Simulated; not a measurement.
BaTiO3 (R3m), computed twice by G0W0.

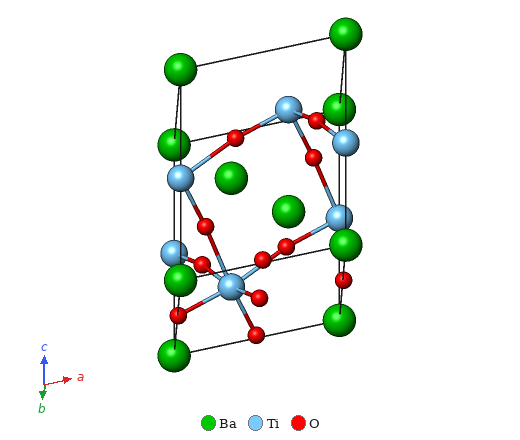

The structure (barium green, titanium blue, oxygen red). Some periodic images of atoms are drawn too.

```cif
data_structure
_symmetry_space_group_name_H-M 'P 1'
_symmetry_Int_Tables_number 1
_cell_length_a 4.0042
_cell_length_b 4.0042
_cell_length_c 4.0042
_cell_angle_alpha 89.837
_cell_angle_beta 89.837
_cell_angle_gamma 89.837
_cell_volume 64.20
loop_
_atom_site_label
_atom_site_type_symbol
_atom_site_fract_x
_atom_site_fract_y
_atom_site_fract_z
_atom_site_occupancy
Ba1 Ba 0.00000 0.00000 0.00000 1
Ti2 Ti 0.48450 0.48450 0.48450 1
O3 O 0.50860 0.50860 0.01750 1
O4 O 0.01750 0.50860 0.50860 1
O5 O 0.50860 0.01750 0.50860 1
```

The cell and positions come from the Crystallography Open Database and are kept as given unless a step says otherwise. Spin-orbit coupling is left out unless a run names it.

The first (start LDA, 4×4×4 mesh, 267 empty bands, screening to 150 eV, PAW set soft_1 files; 1 × NVIDIA H100 80GB HBM3 (shared by 3 runs) with 4 threads of AMD EPYC 7R13 (Zen 3), shared host) gave, on its mesh: starting gap 2.35 eV, G0W0 gap 4.10 eV, RPA ε∞ (mean) 5.70, 13 s.

Question: The second changes start from LDA to LDA+U(Ti-d,1). What does it give?

It gave: starting gap 2.44 eV, G0W0 gap 4.04 eV, RPA ε∞ (mean) 5.62, 8.5 s. The G0W0 gap moves by −0.06 eV, +0.08 eV from the start and −0.14 eV from the correction. Σc changes by +0.01 eV at the valence top and −0.02 eV at the conduction bottom, and Σx − Vxc between them by −0.11 eV.

Limits: not at the basis limit; no spin-orbit coupling; coarse k mesh.

[Paths, hosts, dates, memory and timing lines, banners, echoed tables and standing remarks are left out of the program output.]

[Logs are printed without paths, hosts, clocks, repeated set-up lines and the standing remarks that a program may print on its own settings, such as how far it seeks lower states.]

[Runs of the session that timed out or met a known fault of the program may be left out.]

[Cells called generated may have been cut or substituted from an entry of the Crystallography Open Database or the Materials Project.]

[Hosts, paths, dates, database ids (printed as entryN), source tags and the programs' standing remarks are cut or masked in the printed files.]
